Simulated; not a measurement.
# C₂H₄BFO: a spread of methods and bases, part 2 of 2

Gaussian basis; the settings change from run to run. Earlier steps stand in the parts before.

### 6 LC-wPBE/aug-cc-pVTZ

Set apart from the defaults: atoms shaken by 0.15 Å.

Contents of in.yaml:

```yaml
crystal:
  periodic: [false, false, false]
  atoms:
    - {symbol: O, position_ang: [-0.219856, 1.539098, 0.621642]}
    - {symbol: C, position_ang: [0.488060, 0.638112, 0.089333]}
    - {symbol: C, position_ang: [0.176829, -1.017299, 0.482928]}
    - {symbol: B, position_ang: [-0.489193, -0.563307, -0.855913]}
    - {symbol: F, position_ang: [-1.081842, -1.139159, -1.713578]}
    - {symbol: H, position_ang: [-0.976209, 2.099005, -0.190659]}
    - {symbol: H, position_ang: [1.274091, 1.162805, -0.519251]}
    - {symbol: H, position_ang: [-0.116789, -1.108816, 1.482239]}
    - {symbol: H, position_ang: [1.358149, -1.299716, 0.545380]}
basis:
  gaussian: {orbitals: aug-cc-pVTZ}
hamiltonian: {xc: {name: LC-wPBE}}
```

Started as:

```console
dft run in.yaml --threads 2 --pin off --events-out ev --progress --plain --max-ram 4352MiB
```

The log of the run (excerpt; [...] marks lines left out):

```text
Functional definition: LC-wPBE
  name "LC-wPBE"
  cite "Vydrov & Scuseria, J. Chem. Phys. 125, 234109 (2006) doi:10.1063/1.2409292"
  cite "Heyd & Scuseria, J. Chem. Phys. 120, 7274 (2004) doi:10.1063/1.1668634"
  cite "Ernzerhof & Perdew, J. Chem. Phys. 109, 3313 (1998) doi:10.1063/1.476928"
  cite "Perdew, Burke & Ernzerhof, Phys. Rev. Lett. 77, 3865 (1996) doi:10.1103/PhysRevLett.77.3865"
  parent pbe
[...]
1310 factors; their error is unknown
668 factors; integrals over basis functions are off by at most 3.0e-5 eV
[...]
mean field -7572.93196328 eV, -278.3001165329 hartree, gradient 8.9e-5 eV, S^2 0.000000; 0 other end points of the search recorded, 0 dependent functions left out
reference -7572.93196329 eV, -278.3001165332 hartree; 19, 19 occupied and 303, 303 virtual orbitals, 1310 factors
Total energy: -7572.93196329 eV, -278.3001165332 hartree
```

Run time: 7.5 s. Hardware: 2 threads of Arm Neoverse V1, shared host; peak memory 0.81 GiB.

### 7 B97M-V/def2-TZVPP

Options: charge +1, multiplicity 2, atoms shaken by 0.03 Å, density fitting with cc-pVTZ-jkfit, finite nuclei.

Contents of in.yaml:

```yaml
crystal:
  periodic: [false, false, false]
  atoms:
    - {symbol: O, position_ang: [-0.396995, 1.498458, 0.641727]}
    - {symbol: C, position_ang: [0.315435, 0.584124, -0.113742]}
    - {symbol: C, position_ang: [0.380627, -0.925159, 0.479388]}
    - {symbol: B, position_ang: [-0.331522, -0.576560, -0.822172]}
    - {symbol: F, position_ang: [-1.266703, -1.009139, -1.650449]}
    - {symbol: H, position_ang: [-0.861741, 2.098713, 0.039789]}
    - {symbol: H, position_ang: [1.306852, 0.850629, -0.383307]}
    - {symbol: H, position_ang: [-0.322867, -1.108799, 1.348495]}
    - {symbol: H, position_ang: [1.331298, -1.363478, 0.626509]}
basis:
  gaussian: {orbitals: def2-TZVPP, fitting: {mean_field: cc-pVTZ-jkfit}, nuclear_model: gaussian}
total_charge: 1
magnetization: {spin_polarized: true, initial_magnetization: 1}
hamiltonian: {xc: {name: B97M-V}}
output: {forces: true}
```

Same command.

The log of the run (excerpt; [...] marks lines left out):

```text
Functional definition: B97M-V
  name "B97M-V"
  cite "Mardirossian & Head-Gordon, J. Chem. Phys. 142, 074111 (2015) doi:10.1063/1.4907719"
  cite "Becke, J. Chem. Phys. 107, 8554 (1997) doi:10.1063/1.475007"
  cite "Vydrov & Van Voorhis, J. Chem. Phys. 133, 244103 (2010) doi:10.1063/1.3521275"
  # Of w^i u^j: cxij and so on, Table III.
[...]
  gx(w, u) = cx00 + cx01*u + cx02*u^2 + (cx10 + cx11*u)*w
  gss(w, u) = css00 + css02*u^2 + css10*w + (css32*w^3 + css42*w^4)*u^2
  gos(w, u) = cos00 + cos01*u + cos03*u^3 + cos10*w + cos32*w^3*u^2
[...]
      + integral(e_c_pw_mod_opposite_spin*gos(b97_w_opposite, b97_u_opposite)) + vv10(b, c)
515 factors; integrals over basis functions are off by at most 8.3e-1 eV
[...]
mean field -7571.45242669 eV, -278.2457445662 hartree, gradient 6.4e-5 eV, S^2 0.753044; 3 other end points of the search recorded, 0 dependent functions left out
[...]
Total energy: -7571.45247970 eV, -278.2457465142 hartree
Atom 0 at    -0.396995     1.498458     0.641727 Å, force     0.109202    -1.098109    -1.278334 eV/Å
Atom 1 at     0.315435     0.584124    -0.113742 Å, force     0.413050    -0.490777     3.625169 eV/Å
Atom 2 at     0.380627    -0.925159     0.479388 Å, force    -1.084000     2.560315     1.932565 eV/Å
Atom 3 at    -0.331522    -0.576560    -0.822172 Å, force    -3.661615    -2.390531    -3.543251 eV/Å
Atom 4 at    -1.266703    -1.009139    -1.650449 Å, force     2.033543     1.016878     1.682813 eV/Å
Atom 5 at    -0.861741     2.098713     0.039789 Å, force     0.055347     0.365090     0.153902 eV/Å
Atom 6 at     1.306852     0.850629    -0.383307 Å, force     0.773324     0.450054    -0.820531 eV/Å
Atom 7 at    -0.322867    -1.108799     1.348495 Å, force     0.511203    -0.018824    -1.326035 eV/Å
Atom 8 at     1.331298    -1.363478     0.626509 Å, force     0.849946    -0.394095    -0.426296 eV/Å
Dipole moment:     0.365625     0.220724     0.088202 e Å
```

Wall time 23 s (2 threads of Arm Neoverse V1, shared host).

Largest force 5.628 eV/Å, ⟨S²⟩ 0.753.

### 8 rPW86-PBE/aug-cc-pVTZ

Set apart from the defaults: coordinates scaled by 0.96, finite nuclei, D3(BJ) dispersion, relativity set to none, the search for lower states set to off.

Contents of in.yaml:

```yaml
crystal:
  periodic: [false, false, false]
  atoms:
    - {symbol: O, position_ang: [-0.363406, 1.446793, 0.608364]}
    - {symbol: C, position_ang: [0.301550, 0.519856, -0.107846]}
    - {symbol: C, position_ang: [0.320959, -0.879088, 0.456453]}
    - {symbol: B, position_ang: [-0.359523, -0.593846, -0.789878]}
    - {symbol: F, position_ang: [-1.181013, -0.980163, -1.660000]}
    - {symbol: H, position_ang: [-0.850837, 1.969728, 0.026355]}
    - {symbol: H, position_ang: [1.261788, 0.817620, -0.404492]}
    - {symbol: H, position_ang: [-0.307420, -1.039228, 1.278517]}
    - {symbol: H, position_ang: [1.262767, -1.306025, 0.576017]}
basis:
  gaussian: {orbitals: aug-cc-pVTZ, nuclear_model: gaussian}
hamiltonian: {xc: {name: rPW86-PBE}, dispersion: d3bj, pseudopotentials: {relativity: none}}
scf: {lower_state_search: off}
```

The command is unchanged.

The log of the run (excerpt; [...] marks lines left out):

```text
Functional definition: rPW86-PBE
  name "rPW86-PBE"
  cite "Murray, Lee & Langreth, J. Chem. Theory Comput. 5, 2754 (2009) doi:10.1021/ct900365q"
  cite "Perdew, Burke & Ernzerhof, Phys. Rev. Lett. 77, 3865 (1996) doi:10.1103/PhysRevLett.77.3865"
  parent pbe
[...]
1310 factors; their error is unknown
[...]
mean field -7596.01249892 eV, -279.1483105730 hartree, gradient 8.8e-7 eV, S^2 0.000000; 0 other end points of the search recorded, 0 dependent functions left out
reference -7596.01263843 eV, -279.1483156999 hartree; 19, 19 occupied and 303, 303 virtual orbitals, 1310 factors
Total energy: -7596.15614639 eV, -279.1535895201 hartree
Checks for a lower state left out: stability, starts, cluster_reference, orbital_swaps, neighbouring_geometries, increment
```

Wall time 7 s (2 threads of Arm Neoverse V1, shared host).

### 9 wB97M-V/def2-SVPD

Contents of in.yaml:

```yaml
crystal:
  periodic: [false, false, false]
  atoms:
    - {symbol: O, position_ang: [-0.378548, 1.507076, 0.633713]}
    - {symbol: C, position_ang: [0.314115, 0.541517, -0.112340]}
    - {symbol: C, position_ang: [0.334332, -0.915717, 0.475471]}
    - {symbol: B, position_ang: [-0.374503, -0.618589, -0.822790]}
    - {symbol: F, position_ang: [-1.230222, -1.021003, -1.729167]}
    - {symbol: H, position_ang: [-0.886289, 2.051800, 0.027454]}
    - {symbol: H, position_ang: [1.314362, 0.851687, -0.421346]}
    - {symbol: H, position_ang: [-0.320229, -1.082530, 1.331789]}
    - {symbol: H, position_ang: [1.315382, -1.360443, 0.600018]}
basis:
  gaussian: {orbitals: def2-SVPD}
hamiltonian: {xc: {name: wB97M-V}}
output: {forces: true}
```

Launched as before.

The log of the run (excerpt; [...] marks lines left out):

```text
Functional definition: wB97M-V
  name "wB97M-V"
  cite "Mardirossian & Head-Gordon, J. Chem. Phys. 144, 214110 (2016) doi:10.1063/1.4952647"
  cite "Becke, J. Chem. Phys. 107, 8554 (1997) doi:10.1063/1.475007"
  cite "Vydrov & Van Voorhis, J. Chem. Phys. 133, 244103 (2010) doi:10.1063/1.3521275"
  # Of w^i u^j: cxij and so on, Table III.
[...]
  gx(w, u) = 1 - cx + cx01*u + cx10*w
  gss(w, u) = css00 + css04*u^4 + css10*w + css20*w^2 + css43*w^4*u^3
  gos(w, u) = cos00 + cos10*w + (cos20 + cos21*u)*w^2 + (cos60 + cos61*u)*w^6
[...]
      + integral(e_c_pw_mod_opposite_spin*gos(b97_w_opposite, b97_u_opposite)) + vv10(b, c)
1123 factors; their error is unknown
444 factors; integrals over basis functions are off by at most 1.6e-5 eV
[...]
Total energy: -7571.15440694 eV, -278.2347925424 hartree
Atom 0 at    -0.378548     1.507076     0.633713 Å, force    -0.066723     0.066613     0.037804 eV/Å
Atom 1 at     0.314115     0.541517    -0.112340 Å, force     0.052881    -0.035266     0.091940 eV/Å
Atom 2 at     0.334332    -0.915717     0.475471 Å, force     0.026964     0.034499    -0.030446 eV/Å
Atom 3 at    -0.374503    -0.618589    -0.822790 Å, force     0.119235     0.022279     0.131245 eV/Å
Atom 4 at    -1.230222    -1.021003    -1.729167 Å, force    -0.315258    -0.145126    -0.360076 eV/Å
Atom 5 at    -0.886289     2.051800     0.027454 Å, force    -0.079611     0.098659     0.018464 eV/Å
Atom 6 at     1.314362     0.851687    -0.421346 Å, force     0.189419     0.059188    -0.064491 eV/Å
Atom 7 at    -0.320229    -1.082530     1.331789 Å, force    -0.146274    -0.003835     0.159922 eV/Å
Atom 8 at     1.315382    -1.360443     0.600018 Å, force     0.219367    -0.097010     0.015638 eV/Å
Dipole moment:     0.108892     0.017467    -0.154801 e Å
```

It took 11 s on 2 threads of Arm Neoverse V1, shared host.

Largest force 0.500 eV/Å, dipole 0.91 D.

### 10 revPBE0/6-31G

Options: charge -1, multiplicity 2, a point charge of 1.00 e beside it, the search for lower states set to full.

Edit in.yaml of step 9 so:

```diff
@@ -13,4 +13,7 @@
 basis:
-  gaussian: {orbitals: def2-SVPD}
-hamiltonian: {xc: {name: wB97M-V}}
+  gaussian: {orbitals: 6-31G, point_charges: [{charge: 1.00, position_ang: [4.985, 0.775, -0.788]}]}
+total_charge: -1
+magnetization: {spin_polarized: true, initial_magnetization: 1}
+hamiltonian: {xc: {name: revPBE0}}
+scf: {lower_state_search: full}
 output: {forces: true}
```

Same command.

The log of the run (excerpt; [...] marks lines left out):

```text
Functional definition: revPBE0
  name "revPBE0"
  cite "Zhang & Yang, Phys. Rev. Lett. 80, 890 (1998) doi:10.1103/PhysRevLett.80.890"
  cite "Adamo & Barone, J. Chem. Phys. 110, 6158 (1999) doi:10.1063/1.478522"
  cite "Perdew, Burke & Ernzerhof, Phys. Rev. Lett. 77, 3865 (1996) doi:10.1103/PhysRevLett.77.3865"
[...]
658 factors; integrals over basis functions are off by at most 2.0e-4 eV
[...]
mean field -7574.28312434 eV, -278.3497707859 hartree, gradient 5.7e-5 eV, S^2 0.755222; 2 other end points of the search recorded, 0 dependent functions left out
[...]
reference -7574.28314808 eV, -278.3497716583 hartree; 20, 19 occupied and 33, 34 virtual orbitals, 658 factors
Total energy: -7574.28314808 eV, -278.3497716583 hartree
Atom 0 at    -0.378548     1.507076     0.633713 Å, force     0.027772     1.819395     1.914060 eV/Å
Atom 1 at     0.314115     0.541517    -0.112340 Å, force    -0.350949    -2.329561    -1.404956 eV/Å
Atom 2 at     0.334332    -0.915717     0.475471 Å, force    -0.793138     0.037187     0.334882 eV/Å
Atom 3 at    -0.374503    -0.618589    -0.822790 Å, force     3.381256     1.486058     1.754121 eV/Å
Atom 4 at    -1.230222    -1.021003    -1.729167 Å, force    -3.457352    -1.608500    -3.595776 eV/Å
Atom 5 at    -0.886289     2.051800     0.027454 Å, force    -0.535498     0.227149    -0.355308 eV/Å
Atom 6 at     1.314362     0.851687    -0.421346 Å, force     1.061096     0.917944     0.096640 eV/Å
Atom 7 at    -0.320229    -1.082530     1.331789 Å, force     0.288444     0.071206     0.824567 eV/Å
Atom 8 at     1.315382    -1.360443     0.600018 Å, force     0.905195    -0.536267     0.350498 eV/Å
Dipole moment:    -0.352199     0.289004    -0.100420 e Å
```

Wall time 2.9 s (2 threads of Arm Neoverse V1, shared host).

Largest force 5.241 eV/Å, ⟨S²⟩ 0.755.

### 11 All runs side by side

| level | charge | multiplicity | geometry | functions | energy (eV) | time |
| --- | --- | --- | --- | --- | --- | --- |
| r2SCAN0/def2-TZVPP | 0 | 1 | relaxed | 211 | -7577.362 | 7.5 s |
| SPW92/x2c-TZVPPall | 0 | 1 | shaken | 211 | -7527.492 | 2.3 s |
| CAM-B3LYP/def2-SVPD | 1 | 2 | relaxed | 138 | -7565.515 | 8.5 s |
| SVWN5/cc-pVTZ-DK | 0 | 1 | relaxed, point charge | 206 | -7527.621 | 19 s |
| LC-wPBE/aug-cc-pVTZ | 0 | 1 | shaken | 322 | -7572.932 | 7.5 s |
| B97M-V/def2-TZVPP | 1 | 2 | shaken | 211 | -7571.452 | 23 s |
| rPW86-PBE/aug-cc-pVTZ | 0 | 1 | scaled | 322 | -7596.156 | 7 s |
| wB97M-V/def2-SVPD | 0 | 1 | relaxed | 138 | -7571.154 | 11 s |
| revPBE0/6-31G | -1 | 2 | relaxed, point charge | 53 | -7574.283 | 2.9 s |

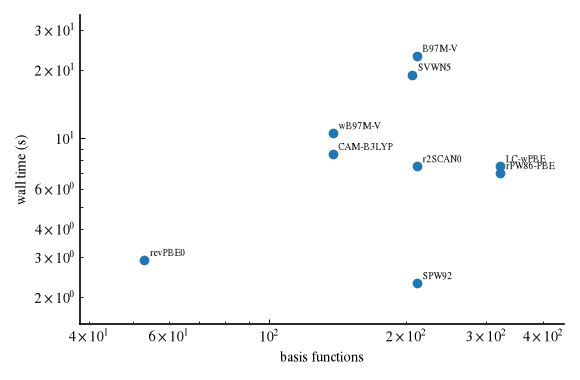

Wall time against the number of basis functions (shared host).

### 12 What came out

This closing draws on all 2 parts.

| quantity | value |
| --- | --- |
| runs | 9 |
| quickest | SPW92/x2c-TZVPPall, 2.3 s |
| slowest | B97M-V/def2-TZVPP, 23 s |
| spread of total energies, same state and geometry | 6.2 eV |
| dipole, same state and geometry | 0.85 to 0.91 D |

In words: B97M-V/def2-TZVPP took 10 times as long as SPW92/x2c-TZVPPall. The jobs differ in tasks and options as well as level. The totals spread over 6 eV; they can't be compared across methods or bases. At the PBE0-D4/def2-TZVP geometry and in the same state, runs without warnings or point charges leave forces up to 0.50 eV/Å (wB97M-V/def2-SVPD), against 2.4 eV/Å where the atoms were moved.
